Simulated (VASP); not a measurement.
# MgH2: gap on the k-mesh against volume scale, fitted and tested on a withheld row

System: MgH2, 2 Mg and 4 H in the cell, space group P4_2/mnm. From the study “A VASP study of MgH2 (AM05): structure first, properties next”.

Method: AM05; plane waves and PAW (Mg, H); AM05; plane waves and PAW (Mg, H) (VASP 6.6.1). Settings shared by all rows: PAW datasets (Mg, H), PAW release PBE 64, 5×5×7 k-mesh, ENCUT 400 eV, ISMEAR 0, SIGMA 0.05 eV. Semilocal functionals usually underestimate gaps. No search among competing phases was made, and a listed structure need not be the one stable at ambient conditions. All values are for a static lattice at zero temperature.

The table, with one value held back:

```tsv
volume scale	gap on the k-mesh (eV)
0.94	3.8345
0.96	3.8040
0.98	3.7732
1	3.7413
1.02	?
1.04	3.6760
1.06	3.6428
```

Choose a law, fit it, and give the withheld gap on the k-mesh (volume scale = 1.02).

**Law.** While the same band edges bound the gap, it moves smoothly with the deformation; a parabola in u = ln(V/1) holds the slope and its change. In symbols, E_g = c0 + c1 u + c2 u², with gap on the k-mesh in eV.

**Fit.** Least squares on 6 rows gives c0 = 3.74132, c1 = -1.60162 and c2 = -1.54991.

```tsv
volume scale	u	computed	fit	computed − fit
0.94	-0.061875	3.8345	3.83449	0.00001
0.96	-0.040822	3.8040	3.80412	-0.00012
0.98	-0.020203	3.7732	3.77304	0.00016
1	0	3.7413	3.74132	-0.00002
1.04	0.039221	3.6760	3.67612	-0.00012
1.06	0.058269	3.6428	3.64273	0.00007
```

The slope at u = 0 is -1.6 eV per unit of ln V, the volume deformation potential of the gap.

**Prediction.** At volume scale = 1.02, u = 0.019803, so the law predicts 3.70900 eV. The computed value is 3.7086 eV, 0.00040 below the prediction (under 0.1 % of it). The row lies between fitted rows, so this is an interpolation. The miss is 4 times the rms residual of the fit, 0.00010.

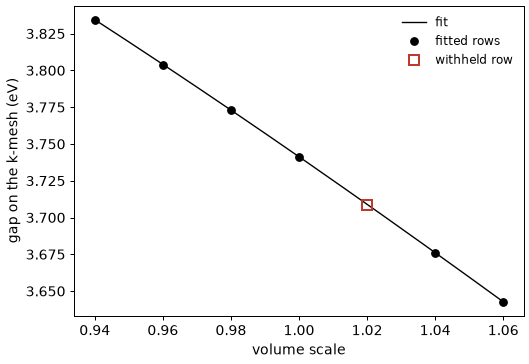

The rows, the fitted law and the withheld row.

Measured cost of this study's runs, whether or not they are used above (VASP, SCF, AM05, MgH2, 6 atoms, k-mesh 5×5×7, cutoff 400 eV): 6 runs, 3.2 to 3.6 s each, on 4 MPI ranks of Intel Xeon Platinum 8559C (Emerald Rapids), shared host.

[Lines on the potential files, build, host, timing and source positions are cut from VASP's logs without a mark.]

[Logs are printed without paths, hosts, clocks, repeated set-up lines and the standing remarks that a program may print on its own settings, such as how far it seeks lower states.]

[Hosts, paths, dates, database ids (printed as entryN), source tags and the programs' standing remarks are cut or masked in the printed files.]

[A measured line is paired with the nearest computed mode of its activity, which favours agreement.]

[In band tables of VASP the shares of atoms and orbitals are scaled to a sum of 1 inside the atoms' spheres.]
